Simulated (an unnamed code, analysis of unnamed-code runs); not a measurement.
**Preparing LiLaO2 (P2_1/c) as a host crystal**

Aim: the runs on the perfect crystal LiLaO2 (P2_1/c) that a defect calculation needs first.

Program: the unnamed code. Level of theory: plane-wave PAW DFT, PBEsol; single point of the host's primitive cell on a dense mesh, in the first sound run; inputs show where later runs differ. Results are calculated unless marked as measured.

### Step 1. Set-up

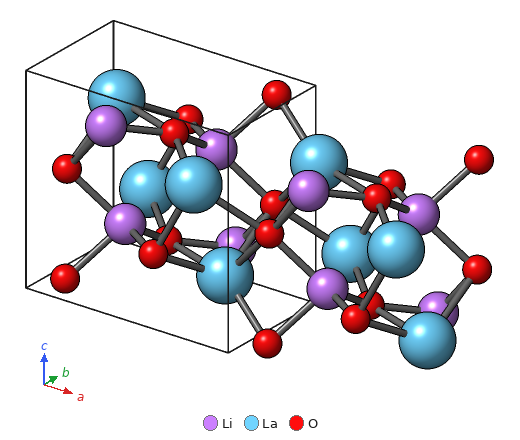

The starting structure, seen slightly off an axis (lithium purple, lanthanum blue, oxygen red). 2×1×1 cells are drawn.

### Step 2. Primitive cell on a dense mesh

A dense mesh gives the host's converged energy, against which the supercell's sampling is tested.

The input, dense/input.yaml:

```yaml
crystal:
  lattice:
    - [5.8297872785, 0.0, 0.023014202]
    - [0.0, 6.1586925744, 0.0]
    - [-1.2719365517, 0.0, 5.6994137441]
  atoms:
    - { symbol: Li, position: [0.3354116806, 0.3590401069, 0.3123689266] }
    - { symbol: Li, position: [0.6645883194, 0.8590401069, 0.1876310734] }
    - { symbol: Li, position: [0.6645883194, 0.6409598931, 0.6876310734] }
    - { symbol: Li, position: [0.3354116806, 0.1409598931, 0.8123689266] }
    - { symbol: La, position: [0.7984407191, 0.4296228656, 0.1973142049] }
    - { symbol: La, position: [0.2015592809, 0.9296228656, 0.3026857951] }
    - { symbol: La, position: [0.2015592809, 0.5703771344, 0.8026857951] }
    - { symbol: La, position: [0.7984407191, 0.0703771344, 0.6973142049] }
    - { symbol: O, position: [0.0899051013, 0.2394819497, 0.0151043243] }
    - { symbol: O, position: [0.9100948987, 0.7394819497, 0.4848956757] }
    - { symbol: O, position: [0.9100948987, 0.7605180503, 0.9848956757] }
    - { symbol: O, position: [0.0899051013, 0.2605180503, 0.5151043243] }
    - { symbol: O, position: [0.5730240207, 0.3695915225, 0.7969739047] }
    - { symbol: O, position: [0.4269759793, 0.8695915225, 0.7030260953] }
    - { symbol: O, position: [0.4269759793, 0.6304084775, 0.2030260953] }
    - { symbol: O, position: [0.5730240207, 0.1304084775, 0.2969739047] }
basis:
  ecutwfc: 420
  xc_grid: 2
hamiltonian:
  xc: pbesol
kpoints:
  mp_grid: { grid: [5, 5, 5] }
scf:
  occupations: { method: fermi_dirac, width: 0.01 }
  max_iter: 80
```

On the command line:

```bash
$ dft run input.yaml --threads 4 --pin off --max-ram 7536MiB --backend cpu --events-out ev --progress --plain --runs-dir out
```

Numbers of over 12 decimals in the logs are rounded to 6 here.

The program printed:

```text
Engine: dft, x86_64-unknown-linux-gnu
Pseudopotentials: kind: paw
Pseudopotential: Li, paw, valence charge 3, recommended cutoff 420 eV (normal), Li.paw
Pseudopotential: La, paw, valence charge 11, recommended cutoff 420 eV (normal), La.paw
Pseudopotential: O, paw, valence charge 6, recommended cutoff 420 eV (normal), O.paw
Functional definition: PBEsol
  exchange = pbesol_x
  correlation = pbesol_c
Crystal: 16 atoms, lattice volume = 204.811 Å³
Basis set: ecut = 420 eV, 3995 PW (Γ), exchange–correlation on 80×90×80 points (8 copies of the dense FFT grid, shifted against one another)
Bands: 68, of which v1, the nominal top of the filled ones, is band 52 counted from 1 (51 counted from 0)
Symmetry: 4 space group operations
Space group: P21/c (ITA 14), of the structure as read, at distance tolerance 5.9e-5 Å
k-points: 39 of 125
Non-local potential: Li, projectors of the file, l = 0: 3, l = 1: 2, l = 2: 1
Non-local potential: La, projectors of the file, l = 0: 3, l = 1: 2, l = 2: 2, l = 3: 3
Non-local potential: O, projectors of the file, l = 0: 2, l = 1: 2, l = 2: 1
PAW form: soft (Blöchl's): semilocal exchange-correlation on the pseudo side does not see the compensation charge
PAW frozen core: La, regenerated for the run's functional, and the local potential with it (the file was generated under x = pbe(κ = 0.804, μ = 0.219515), c = pbe(β = 0.066725))
PAW frozen core: O, regenerated for the run's functional, and the local potential with it (the file was generated under x = pbe(κ = 0.804, μ = 0.219515), c = pbe(β = 0.066725))
PAW one-centre angular grid: Li, 110 points (default); XC on 64 Gauss nodes
PAW one-centre angular grid: La, 590 points (default); XC on 64 Gauss nodes
PAW one-centre angular grid: O, 110 points (default); XC on 64 Gauss nodes
Initial density: superposition of atomic densities (neutral atoms: chi_scale 0, normalization atom), corrected by the library's trained network
Initial wavefunctions: pseudopotential atomic-orbital guess
Functional: x = pbesol(κ = 0.804, μ = 0.123457), c = pbesol(β = 0.046)
SCF iter   1: F=—  HF=-29969.259990 eV  |F-HF|=—  |Δ(HF+E_count)|=         —  Δρ=1.51e-2  dr2=4.24e-1  ethr=1.77e-3  ⟨swp⟩=7.2  Hψ=10941  notcnv=0  defer=56
preconditioner: auto → Resta (q_TF=auto, 2.437 Å⁻¹)  ε∞=5.0  [insulator: Δε(μ)=3.608 eV  Ē_g=12.135 eV  σ=0.010 eV  W_gap=1.00  n_scr=52 (ndim 8)  ℏωp=24.3 eV  f_vac=0.000  D(μ)=0.00/eV (n_scr^D=0)  ε∞_Penn≈5.0]
SCF iter   2: F=—  HF=-29969.173589 eV  |F-HF|=—  |Δ(HF+E_count)|=   8.64e-2  Δρ=5.08e-3  dr2=3.60e-2  ethr=4.08e-4  ⟨swp⟩=3.1  Hψ=5090  notcnv=0  defer=448
SCF iter   3: F=—  HF=-29969.166321 eV  |F-HF|=—  |Δ(HF+E_count)|=   7.27e-3  Δρ=1.41e-3  dr2=3.38e-3  ethr=3.46e-5  ⟨swp⟩=4.0  Hψ=3602  notcnv=0  defer=136
automatic band count: iteration 3 solves 60 bands in place of 68: the levels show a gap, and the empty bands left out lie too high to hold charge; the band table lists the bands solved (type scf.n_extra_bands for more)
SCF iter   4: F=—  HF=-29969.166549 eV  |F-HF|=—  |Δ(HF+E_count)|=   2.28e-4  Δρ=2.63e-4  dr2=1.59e-4  ethr=3.25e-6  ⟨swp⟩=3.9  Hψ=4655  notcnv=0  defer=136
SCF iter   5: F=—  HF=-29969.166486 eV  |F-HF|=—  |Δ(HF+E_count)|=   6.30e-5  Δρ=2.68e-4  dr2=1.28e-4  ethr=1.53e-7  ⟨swp⟩=2.0  Hψ=4164  notcnv=0  defer=136
SCF iter   6: F=—  HF=-29969.166463 eV  |F-HF|=—  |Δ(HF+E_count)|=   2.36e-5  Δρ=4.36e-5  dr2=3.90e-6  ethr=1.23e-7  ⟨swp⟩=2.0  Hψ=3297  notcnv=0  defer=136
SCF iter   7: F=—  HF=-29969.166464 eV  |F-HF|=—  |Δ(HF+E_count)|=   1.24e-6  Δρ=1.55e-5  dr2=5.97e-7  ethr=3.75e-9  ⟨swp⟩=2.0  Hψ=3202  notcnv=0  defer=136
SCF iter   8: F=-29969.166464 eV  HF=-29969.166464 eV  |F-HF|=6.13e-9  |Δ(HF+E_count)|=   3.41e-7  Δρ=2.78e-6  dr2=2.13e-8  ethr=1.97e-10  ⟨swp⟩=3.0  Hψ=4679  notcnv=0
SCF 1 converged in 8 iterations: F = -29969.166464 eV  dr2 = 2.13e-8
  greatest PAW one-centre occupation: 1.000 electrons in one spin orbital (limit 2), on the Li atom at site 3 (counted from 0), in its partial waves of l = 0
SCF converged after 8 iterations
Free energy (F): -29969.166464 eV
Harris-Foulkes:  -29969.166464 eV  (|F-HF|=6.13e-9)
Internal energy: -29969.166464 eV  (E = F + TS)
E sigma→0 (E₀):  -29969.166464 eV
Fermi energy:    10.587798 eV
--- Per-component energies (eV) ---
  E_band       = -316.138386
  E_kinetic    = 2267.921309
  E_local      = -4017.042852  (includes V_loc(G=0)·N_el)
  E_nonlocal   = 646.250321
  E_hartree    = 1394.308829
  E_xc         = -1190.090669
  E_vxc        = -1407.018443  (∫ρ·V_xc dr)
  E_paw        = -22613.970783  (= ΣΔE_a)
  E_vpaw       = -594.883724  (= ΣTr[D̂ρ^β])
  E_aug_tail   = 0.019340  (compensation charges beyond the density's cutoff)
  E_ewald      = -6457.522301
  E_core_change = 0.960341  (= ΣΔE_core)
  E_smearing   = -0.000000  (= −TS)
  E_closure    = 0.000000  (closes the sum)
  Σ components = -29969.166464   (vs F -29969.166464, Δ=0.00e0)
```

Wall time 11 s (4 threads of Intel Xeon Platinum 8375C at 2.90GHz (Ice Lake), shared host); peak memory 0.93 GiB; 40 s of CPU time.

### Step 3. Self-consistent run

This step: plane-wave PAW DFT, PBEsol; single point of the defect-free supercell, a test of its k-points (unnamed code).

System of this step: LiLaO2 (P2_1/c). The cell holds 64 atoms: 16 Li, 16 La and 32 O. Cell: a = 10.981 Å, b = 9.563 Å, c = 10.981 Å, α = 111.2°, β = 111.8°, γ = 111.1°.

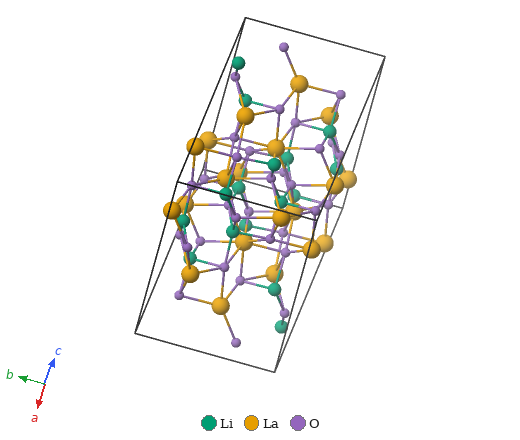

The cell of this step (lithium teal, lanthanum orange, oxygen purple). Some periodic images of atoms are drawn too.

The input, pristine.sampling/input.yaml:

```yaml
crystal:
  lattice:
    - [-7.1017238302, 6.1586925744, 5.6763995422]
    - [4.5578507268, -6.1586925744, 5.7224279461]
    - [7.1017238302, 6.1586925744, -5.6763995422]
  atoms:
    - { symbol: Li, position: [0.3357045167, 0.3238903036, 0.3472258937] }
    - { symbol: Li, position: [0.3357045167, 0.8238903036, 0.8472258937] }
    - { symbol: Li, position: [0.8357045167, 0.3238903036, 0.8472258937] }
    - { symbol: Li, position: [0.8357045167, 0.8238903036, 0.3472258937] }
    - { symbol: Li, position: [0.0233355901, 0.4261096964, 0.2618142131] }
    - { symbol: Li, position: [0.0233355901, 0.9261096964, 0.7618142131] }
    - { symbol: Li, position: [0.5233355901, 0.4261096964, 0.7618142131] }
    - { symbol: Li, position: [0.5233355901, 0.9261096964, 0.2618142131] }
    - { symbol: Li, position: [0.1642954833, 0.1761096964, 0.6527741063] }
    - { symbol: Li, position: [0.1642954833, 0.6761096964, 0.1527741063] }
    - { symbol: Li, position: [0.6642954833, 0.1761096964, 0.1527741063] }
    - { symbol: Li, position: [0.6642954833, 0.6761096964, 0.6527741063] }
    - { symbol: Li, position: [0.4766644099, 0.0738903036, 0.7381857869] }
    - { symbol: Li, position: [0.4766644099, 0.5738903036, 0.2381857869] }
    - { symbol: Li, position: [0.9766644099, 0.0738903036, 0.2381857869] }
    - { symbol: Li, position: [0.9766644099, 0.5738903036, 0.7381857869] }
    - { symbol: La, position: [0.3134685353, 0.497877462, 0.6140317923] }
    - { symbol: La, position: [0.3134685353, 0.997877462, 0.1140317923] }
    - { symbol: La, position: [0.8134685353, 0.497877462, 0.1140317923] }
    - { symbol: La, position: [0.8134685353, 0.997877462, 0.6140317923] }
    - { symbol: La, position: [0.1161543303, 0.252122538, 0.0655910733] }
    - { symbol: La, position: [0.1161543303, 0.752122538, 0.5655910733] }
    - { symbol: La, position: [0.6161543303, 0.252122538, 0.5655910733] }
    - { symbol: La, position: [0.6161543303, 0.752122538, 0.0655910733] }
    - { symbol: La, position: [0.1865314647, 0.002122538, 0.3859682077] }
    - { symbol: La, position: [0.1865314647, 0.502122538, 0.8859682077] }
    - { symbol: La, position: [0.6865314647, 0.002122538, 0.8859682077] }
    - { symbol: La, position: [0.6865314647, 0.502122538, 0.3859682077] }
    - { symbol: La, position: [0.3838456697, 0.247877462, 0.9344089267] }
    - { symbol: La, position: [0.3838456697, 0.747877462, 0.4344089267] }
    - { symbol: La, position: [0.8838456697, 0.247877462, 0.4344089267] }
    - { symbol: La, position: [0.8838456697, 0.747877462, 0.9344089267] }
    - { symbol: O, position: [0.127293137, 0.0525047128, 0.1646935255] }
    - { symbol: O, position: [0.127293137, 0.5525047128, 0.6646935255] }
    - { symbol: O, position: [0.627293137, 0.0525047128, 0.6646935255] }
    - { symbol: O, position: [0.627293137, 0.5525047128, 0.1646935255] }
    - { symbol: O, position: [0.1121888127, 0.1974952872, 0.8247884242] }
    - { symbol: O, position: [0.1121888127, 0.6974952872, 0.3247884242] }
    - { symbol: O, position: [0.6121888127, 0.1974952872, 0.3247884242] }
    - { symbol: O, position: [0.6121888127, 0.6974952872, 0.8247884242] }
    - { symbol: O, position: [0.372706863, 0.4474952872, 0.8353064745] }
    - { symbol: O, position: [0.372706863, 0.9474952872, 0.3353064745] }
    - { symbol: O, position: [0.872706863, 0.4474952872, 0.3353064745] }
    - { symbol: O, position: [0.872706863, 0.9474952872, 0.8353064745] }
    - { symbol: O, position: [0.3878111873, 0.3025047128, 0.1752115758] }
    - { symbol: O, position: [0.3878111873, 0.8025047128, 0.6752115758] }
    - { symbol: O, position: [0.8878111873, 0.3025047128, 0.6752115758] }
    - { symbol: O, position: [0.8878111873, 0.8025047128, 0.1752115758] }
    - { symbol: O, position: [0.0832827136, 0.1849989627, 0.4713077716] }
    - { symbol: O, position: [0.0832827136, 0.6849989627, 0.9713077716] }
    - { symbol: O, position: [0.5832827136, 0.1849989627, 0.9713077716] }
    - { symbol: O, position: [0.5832827136, 0.6849989627, 0.4713077716] }
    - { symbol: O, position: [0.2863088089, 0.0650010373, 0.6482837509] }
    - { symbol: O, position: [0.2863088089, 0.5650010373, 0.1482837509] }
    - { symbol: O, position: [0.7863088089, 0.0650010373, 0.1482837509] }
    - { symbol: O, position: [0.7863088089, 0.5650010373, 0.6482837509] }
    - { symbol: O, position: [0.4167172864, 0.3150010373, 0.5286922284] }
    - { symbol: O, position: [0.4167172864, 0.8150010373, 0.0286922284] }
    - { symbol: O, position: [0.9167172864, 0.3150010373, 0.0286922284] }
    - { symbol: O, position: [0.9167172864, 0.8150010373, 0.5286922284] }
    - { symbol: O, position: [0.2136911911, 0.4349989627, 0.3517162491] }
    - { symbol: O, position: [0.2136911911, 0.9349989627, 0.8517162491] }
    - { symbol: O, position: [0.7136911911, 0.4349989627, 0.8517162491] }
    - { symbol: O, position: [0.7136911911, 0.9349989627, 0.3517162491] }
basis:
  ecutwfc: 420
  xc_grid: 2
hamiltonian:
  xc: pbesol
kpoints:
  mp_grid: { grid: [1, 1, 1] }
scf:
  occupations: { method: fermi_dirac, width: 0.01 }
  max_iter: 80
```

The program printed:

```text
[...]
Crystal: 64 atoms, lattice volume = 819.245 Å³
Basis set: ecut = 420 eV, 16015 PW (Γ), exchange–correlation on 150×128×150 points (8 copies of the dense FFT grid, shifted against one another)
Bands: 272, of which v1, the nominal top of the filled ones, is band 208 counted from 1 (207 counted from 0)
Symmetry: 16 space group operations
[...]
k-points: 1
[...]
SCF iter   1: F=—  HF=-119876.900695 eV  |F-HF|=—  |Δ(HF+E_count)|=         —  Δρ=1.51e-2  dr2=1.68e0  ethr=1.77e-3  ⟨swp⟩=8.0  Hψ=1159  notcnv=0  defer=18
[...]
SCF iter   8: F=-119876.534257 eV  HF=-119876.534257 eV  |F-HF|=2.42e-8  |Δ(HF+E_count)|=   1.11e-6  Δρ=2.54e-6  dr2=6.50e-8  ethr=1.97e-10  ⟨swp⟩=3.0  Hψ=469  notcnv=0
SCF 1 converged in 8 iterations: F = -119876.534257 eV  dr2 = 6.50e-8
[...]
SCF converged after 8 iterations
Free energy (F): -119876.534257 eV
[...]
Internal energy: -119876.534257 eV  (E = F + TS)
E sigma→0 (E₀):  -119876.534257 eV
Fermi energy:    10.644688 eV
[...]
```

The job ended after 5.5 s (4 threads; peak memory 1.1 GiB).

This step gave:

```
energy over dense mesh : 0.002056 eV/atom
```

[end of part 1 of 3]

[Logs are printed without paths, hosts, clocks, repeated set-up lines and the standing remarks that a program may print on its own settings, such as how far it seeks lower states.]

[Hosts, paths, dates, database ids (printed as entryN), source tags and the programs' standing remarks are cut or masked in the printed files.]

[Runs of the host that timed out are not shown.]

[For some hosts the program warned that the k-mesh of the response run may be too coarse for force constants and the static dielectric constant; such warnings are not always shown.]
